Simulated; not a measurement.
# How volume shifts the phonons of BaS

BaS (space group Fm3̄m, No. 225), with a = 6.272 Å. Phonons computed with LDA in the unnamed code at this volume V and at 0.97 and 1.03 V.

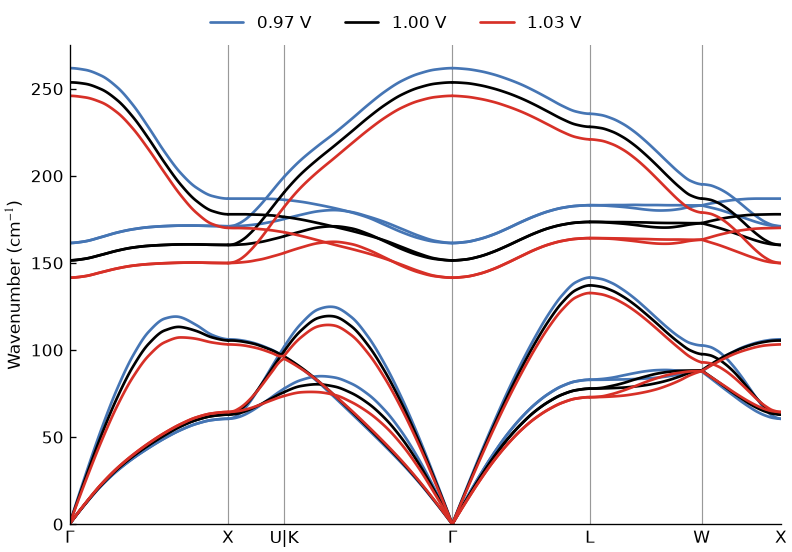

From 97 to 103 % of the volume the highest frequency goes from 262 cm⁻¹ to 246 cm⁻¹. Not every branch softens on expansion: branch 1 between X and U, about 30 % of the way from X hardens.

Measured cost of this study's runs, whether or not they are used above (unnamed code, LDA, BaS, 2 atoms, cutoff 420 eV), all on 4 threads of AMD EPYC 9R14 (Zen 4), shared host:

| run | k-mesh | q-mesh | runs | wall time |
| --- | --- | --- | --- | --- |
| SCF | 6×6×6 | – | 1 | 0.41 s |
| cell relaxation | 8×8×8 | – | 2 | 0.88 to 2 s each |
| DFPT phonons and Raman tensors | 8×8×8 | – | 1 | 45 s |
| DFPT phonons | 8×8×8 | 4×4×4 | 3 | 49 to 60 s each |
| SCF | 8×8×8 | – | 2 | 0.42 to 0.46 s each |
